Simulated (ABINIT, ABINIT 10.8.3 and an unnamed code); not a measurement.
## KZnF3 (Pm-3m): one GW calculation in two programs

Aim: repeat a many-body step on KZnF3 (Pm-3m) in a second program.

Program: ABINIT 10.8.3 and the unnamed code. Level of theory: LDA and many-body steps on it, plane waves. Results are calculated unless marked as measured.

### 1. The starting structure

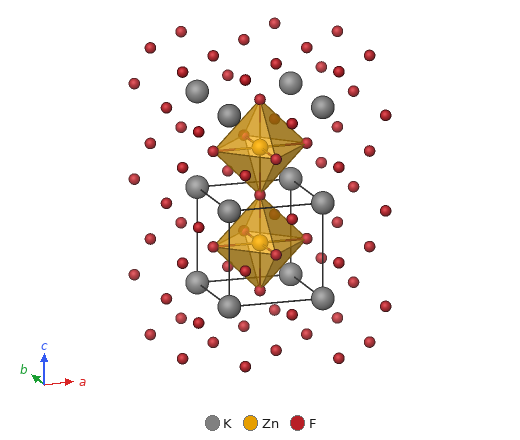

The starting structure, seen slightly off an axis (potassium grey, zinc orange, fluorine red). 1×1×2 cells are drawn. Some periodic images of atoms are drawn too.

The cell and positions come from the Crystallography Open Database and are kept as given unless a step says otherwise.

### 2. Empty states on the mesh, 2×2×2 mesh, 83 bands

This step: ABINIT 10.8.3; DFT, LDA, plane waves, norm-conserving pseudopotentials.

The sums over transitions need many empty states on a uniform mesh; this step solves for them.

The input, run.abi:

```
acell 3*1.0 Angstrom
rprim 
  4.050000000000 0.000000000000 0.000000000000
  0.000000000000 4.050000000000 0.000000000000
  0.000000000000 0.000000000000 4.050000000000
ntypat 3
znucl 19 30 9
natom 5
typat 1 2 3 3 3
xred 
  0.000000000000 0.000000000000 0.000000000000
  0.500000000000 0.500000000000 0.500000000000
  0.500000000000 0.500000000000 0.000000000000
  0.000000000000 0.500000000000 0.500000000000
  0.500000000000 0.000000000000 0.500000000000
pp_dirpath "pseudos"
pseudos "K.upf, Zn.upf, F.upf"
ecut 36
ngkpt 2 2 2
nshiftk 1
shiftk 0 0 0
kptopt 1
chksymbreak 0
irdden 1
istwfk *1
nband 83
prtvol 0
optdriver 6
gwr_task "HDIAGO"
paral_kgb 0
occopt 1
indata_prefix "in"
outdata_prefix "out"
tmpdata_prefix "tmp"
```

Launch:

```
OMP_NUM_THREADS=1 mpirun -n 56 abinit run.abi > log
```

Log:

```text
.Version 10.8.3 of ABINIT. v10.8.2 released Aug 2026.

 Symmetries : space group Pm -3 m (#221); Bravais cP (primitive cubic)
[... echo of the input left out ...]
== DATASET  1 ==================================================================
-   mpi_nproc: 56, omp_nthreads: 1 (-1 if OMP is not activated)

--- !DatasetInfo
iteration_state: {dtset: 1, }
dimensions: {natom: 5, nkpt: 4, mband: 83, nsppol: 1, nspinor: 1, nspden: 1, mpw: 4680, }
cutoff_energies: {ecut:  36.0, pawecutdg:  -1.0, }
[...]
Indirect band gap semiconductor
 Fundamental gap:     3.736 (eV)
   VBM:     1.578 (eV) at k: [ 5.0000E-01,  5.0000E-01,  5.0000E-01]
   CBM:     5.314 (eV) at k: [ 0.0000E+00,  0.0000E+00,  0.0000E+00]
 Direct gap:         5.433 (eV) at k: [ 0.0000E+00,  0.0000E+00,  0.0000E+00]

== END DATASET(S) ==============================================================
================================================================================

 -outvars: echo values of variables after computation  --------
           etotal      0.0000000000E+00
            nband          83
             nkpt           4
          spgroup         221
 [... the other variables as echoed above ...]

 Calculation completed.
```

It took 22 s on 56 MPI ranks of Arm Neoverse N1, host not shared; peak memory 18 GiB; 20 min of CPU time.

This step gave:

* gap: 3.736 eV
* k of the valence top: 0.5, 0.5, 0.5
* k of the conduction bottom: 0, 0, 0
* least direct gap: 5.433 eV
* k points computed: 4
* lowest point of the top converged band, above the valence top: 43.59 eV

On this mesh the gap is 3.736 eV.

The density comes from a self-consistent run that is not shown.

### 3. Screening, 2×2×2 mesh, 75 bands, screening to 122.5 eV

The RPA dielectric matrix is built and inverted for each q.

This step: RPA screening on LDA, plane waves, norm-conserving pseudopotentials.

Edit run.abi of step 2 so:

```diff
@@ -23,10 +23,12 @@
 chksymbreak 0
-irdden 1
 istwfk *1
-nband 83
-prtvol 0
-optdriver 6
-gwr_task "HDIAGO"
-paral_kgb 0
 occopt 1
+irdwfk 1
+optdriver 3
+nband 75
+ecuteps 4.5
+inclvkb 2
+awtr 1
+symchi 1
+fftalg 112
 indata_prefix "in"
```

Log:

```text
.Version 10.8.3 of ABINIT. v10.8.2 released Aug 2026.

 Symmetries : space group Pm -3 m (#221); Bravais cP (primitive cubic)
[... echo of the input left out ...]
== DATASET  1 ==================================================================
-   mpi_nproc: 56, omp_nthreads: 1 (-1 if OMP is not activated)

--- !DatasetInfo
iteration_state: {dtset: 1, }
dimensions: {natom: 5, nkpt: 4, mband: 75, nsppol: 1, nspinor: 1, nspden: 1, mpw: 4680, }
cutoff_energies: {ecut:  36.0, pawecutdg:  -1.0, }
electrons: {nelect:   5.00000000E+01, charge:   0.00000000E+00, occopt:   1.00000000E+00, tsmear:   1.00000000E-02, }

 SCREENING: Calculation of the susceptibility and dielectric matrices

 Based on a program developped by R.W. Godby, V. Olevano, G. Onida, and L. Reining.
 Incorporated in ABINIT by V. Olevano, G.-M. Rignanese, and M. Torrent.
.Using double precision arithmetic ; gwpc =  8

[... cell and pseudopotentials left out ...]
--------------------------------------------------------------------------------

 ==== K-mesh for the wavefunctions ====
 Number of points in the irreducible wedge :     4
[... list of points left out ...]
 Together with 48 symmetry operations and time-reversal symmetry
 yields     8 points in the full Brillouin Zone.

 ==== Q-mesh for the screening function ====
 Number of points in the irreducible wedge :     4
[... list of points left out ...]
 Together with 48 symmetry operations and time-reversal symmetry
 yields     8 points in the full Brillouin Zone.

 setmesh: FFT mesh size selected  =    27x   27x   27
          total number of points  =        19683

 vcoul_init : cutoff-mode = AUXILIARY_FUNCTION
 q-points for optical limit:   1
     1)      0.000010    0.000020    0.000030

- screening: taking advantage of time-reversal symmetry
- Maximum band index for partially occupied states nbvw = 25
- Remaining bands to be divided among processors   nbcw = 50
- Number of bands treated by each node ~0

 Number of electrons calculated from density =   50.0000; Expected =   50.0000
 average of density, n =  0.111534
 r_s =    1.2887
 omega_plasma =   32.2151 [eV]

 calculating chi0 at frequencies [eV] :
  1    0.000000E+00    0.000000E+00
  2    0.000000E+00    3.221512E+01

--------------------------------------------------------------------------------
  q-point number  1        q = ( 0.000000, 0.000000, 0.000000) [r.l.u.]
--------------------------------------------------------------------------------
[... chi0 elements left out ...]
 For q-point:  0.000010 0.000020 0.000030
  dielectric constant =   2.3817
  dielectric constant without local fields =   2.5171

  Average fulfillment of the sum rule on Im[epsilon] for q-point    1 :     28.69  [%]
[... wings left out ...]
  q-point number  2        q = ( 0.500000, 0.000000, 0.000000) [r.l.u.]
--------------------------------------------------------------------------------
[... chi0 elements left out ...]
  Average fulfillment of the sum rule on Im[epsilon] for q-point    2 :     35.01  [%]

 [... 2 further q-points ...]
```

Elapsed: 7 s, on 56 MPI ranks; peak memory 6.9 GiB; 6.2 min of CPU time.

Numbers from this step:

| Item | Value |
| --- | --- |
| ε∞ with local fields, on this mesh, along the program's q direction | 2.382 |
| the same without local fields | 2.517 |
| plasma frequency | 32.22 eV |
| plane waves in the screening matrix | 203 |

Local fields lower ε∞ by 5 %. On a Γ-centred mesh this coarse the value itself is usually too large, while a short band sum pulls it down.

### 4. ABINIT, norm-conserving, Godby-Needs plasmon pole

The self-energy is evaluated for the states that the input lists, and the levels follow from it, in one-shot runs by the linearised quasiparticle equation.

This step: G0W0 on LDA, plane waves, norm-conserving pseudopotentials.

Edit run.abi of step 3 so:

```diff
@@ -26,9 +26,18 @@
 irdwfk 1
-optdriver 3
+optdriver 4
 nband 75
+gwcalctyp 0
+ecutsigx 36
+symsigma 1
+nkptgw 2
+kptgw 
+  0.5000000000 0.5000000000 0.5000000000
+  0.0000000000 0.0000000000 0.0000000000
+bdgw 
+  24 28
+  23 28
 ecuteps 4.5
-inclvkb 2
-awtr 1
-symchi 1
-fftalg 112
+irdscr 1
+ppmodel 1
+fftgw 11
 indata_prefix "in"
```

Log:

```text
.Version 10.8.3 of ABINIT. v10.8.2 released Aug 2026.

 Symmetries : space group Pm -3 m (#221); Bravais cP (primitive cubic)
[... echo of the input left out ...]
== DATASET  1 ==================================================================
-   mpi_nproc: 56, omp_nthreads: 1 (-1 if OMP is not activated)

--- !DatasetInfo
iteration_state: {dtset: 1, }
dimensions: {natom: 5, nkpt: 4, mband: 75, nsppol: 1, nspinor: 1, nspden: 1, mpw: 4680, }
cutoff_energies: {ecut:  36.0, pawecutdg:  -1.0, }
electrons: {nelect:   5.00000000E+01, charge:   0.00000000E+00, occopt:   1.00000000E+00, tsmear:   1.00000000E-02, }

 SIGMA: Calculation of the GW corrections

 Based on a program developped by R.W. Godby, V. Olevano, G. Onida, and L. Reining.
 Incorporated in ABINIT by V. Olevano, G.-M. Rignanese, and M. Torrent.
.Using double precision arithmetic ; gwpc =  8

[... cell and pseudopotentials left out ...]
--------------------------------------------------------------------------------

 ==== K-mesh for the wavefunctions ====
 Number of points in the irreducible wedge :     4
[... list of points left out ...]
 Together with 48 symmetry operations and time-reversal symmetry
 yields     8 points in the full Brillouin Zone.

 ==== Q-mesh for screening function ====
 Number of points in the irreducible wedge :     4
[... list of points left out ...]
 Together with 48 symmetry operations and time-reversal symmetry
 yields     8 points in the full Brillouin Zone.

 vcoul_init : cutoff-mode = AUXILIARY_FUNCTION
 q-points for optical limit:   1
     1)      0.000010    0.000020    0.000030
 setmesh: FFT mesh size selected  =    24x   24x   24
          total number of points  =        13824

 Number of electrons calculated from density =   50.0000; Expected =   50.0000
 average of density, n =  0.111534
 r_s =    1.2887
 omega_plasma =   32.2151 [eV]

 === KS Band Gaps ===
  >>>> For spin  1
   Minimum direct gap =   5.4333 [eV], located at k-point      :   0.0000  0.0000  0.0000
   Fundamental gap    =   3.7358 [eV], Top of valence bands at :   0.5000  0.5000  0.5000
                                       Bottom of conduction at :   0.0000  0.0000  0.0000
 SIGMA fundamental parameters:
 PLASMON POLE MODEL  1
 number of plane-waves for SigmaX                 4625
 number of plane-waves for SigmaC and W            203
 number of plane-waves for wavefunctions          4625
 number of bands                                    75
 number of independent spin polarizations            1
 number of spinorial components                      1
 number of k-points in IBZ                           4
 number of q-points in IBZ                           4
 number of symmetry operations                      48
 number of k-points in BZ                            8
 number of q-points in BZ                            8
 number of frequencies for dSigma/dE                 9
 frequency step for dSigma/dE [eV]                0.25
 number of omega for Sigma on real axis              0
 max omega for Sigma on real axis  [eV]           0.00
 zcut for avoiding poles [eV]                     0.10

 EPSILON^-1 parameters (SCR file):
 dimension of the eps^-1 matrix on file            203
 dimension of the eps^-1 matrix used               203
 number of plane-waves for wavefunctions          4625
 number of bands                                    75
 number of q-points in IBZ                           4
 number of frequencies                               2
 number of real frequencies                          1
 number of imag frequencies                          1

 matrix elements of self-energy operator (all in [eV])

 Perturbative Calculation

--- !SelfEnergy_ee
iteration_state: {dtset: 1, }
kpoint     : [   0.500,    0.500,    0.500, ]
spin       : 1
KS_gap     :    8.371
QP_gap     :   12.776
Delta_QP_KS:    4.405
data: !SigmaeeData |
     Band     E0 <VxcDFT>   SigX SigC(E0)      Z dSigC/dE  Sig(E)    E-E0       E
       24   1.578 -28.882 -36.326   5.343   0.820  -0.219 -30.605  -1.724  -0.146
       25   1.578 -28.882 -36.326   5.343   0.820  -0.219 -30.605  -1.724  -0.146
       26   9.949 -11.845  -5.795  -3.012   0.883  -0.133  -9.163   2.682  12.630
       27   9.949 -11.845  -5.795  -3.012   0.883  -0.133  -9.163   2.682  12.630
       28   9.949 -11.845  -5.795  -3.012   0.883  -0.133  -9.163   2.682  12.630

--- !SelfEnergy_ee
iteration_state: {dtset: 1, }
kpoint     : [   0.000,    0.000,    0.000, ]
spin       : 1
KS_gap     :    5.433
QP_gap     :    9.391
Delta_QP_KS:    3.958
data: !SigmaeeData |
     Band     E0 <VxcDFT>   SigX SigC(E0)      Z dSigC/dE  Sig(E)    E-E0       E
       23  -0.120 -22.302 -29.749   5.449   0.806  -0.241 -23.912  -1.611  -1.730
       24  -0.120 -22.302 -29.749   5.449   0.806  -0.241 -23.912  -1.611  -1.730
       25  -0.120 -22.302 -29.749   5.449   0.806  -0.241 -23.912  -1.611  -1.730
       26   5.314 -13.917  -8.336  -2.897   0.874  -0.144 -11.570   2.347   7.661
       27  10.205 -10.303  -4.442  -2.885   0.892  -0.121  -7.648   2.655  12.860
       28  10.205 -10.303  -4.442  -2.885   0.892  -0.121  -7.648   2.655  12.860

== END DATASET(S) ==============================================================
================================================================================

 -outvars: echo values of variables after computation  --------
           etotal      0.0000000000E+00
            nband          75
             nkpt           4
          spgroup         221
 [... the other variables as echoed above ...]

 Calculation completed.
```

The job ended after 5.4 s (56 MPI ranks; peak memory 2.4 GiB; 4.8 min of CPU time).

This step gave:

```yaml
g0w0_gap_on_the_points_computed: 7.807 eV
starting_gap_on_the_mesh: 3.736 eV
k_of_the_valence_top: 0.5, 0.5, 0.5
k_of_the_conduction_bottom: 0, 0, 0
z_at_the_valence_top: 0.82
z_at_the_conduction_bottom: 0.874
least_direct_g0w0_gap_on_the_computed_points: 9.391 eV
```

The gap on the mesh goes from 3.74 eV to 7.81 eV, a correction of +4.07 eV.

(Continued in part 2 of 2.)

[Paths, hosts, dates, memory and timing lines, banners, echoed tables and standing remarks are left out of the program output.]

[Logs are printed without paths, hosts, clocks, repeated set-up lines and the standing remarks that a program may print on its own settings, such as how far it seeks lower states.]

[Runs of the session that timed out or met a known fault of the program may be left out.]

[Hosts, paths, dates, database ids (printed as entryN), source tags and the programs' standing remarks are cut or masked in the printed files.]

[G0W0 gaps are taken among the corrected bands and points alone; a level outside them can change the order at an edge.]

[Where the unnamed code stands beside ABINIT at settings called matched, ABINIT's density can come from a denser mesh and the files from another edition; pairs whose starting gaps differed by over 0.03 eV were left out, so agreement reads better than it is.]
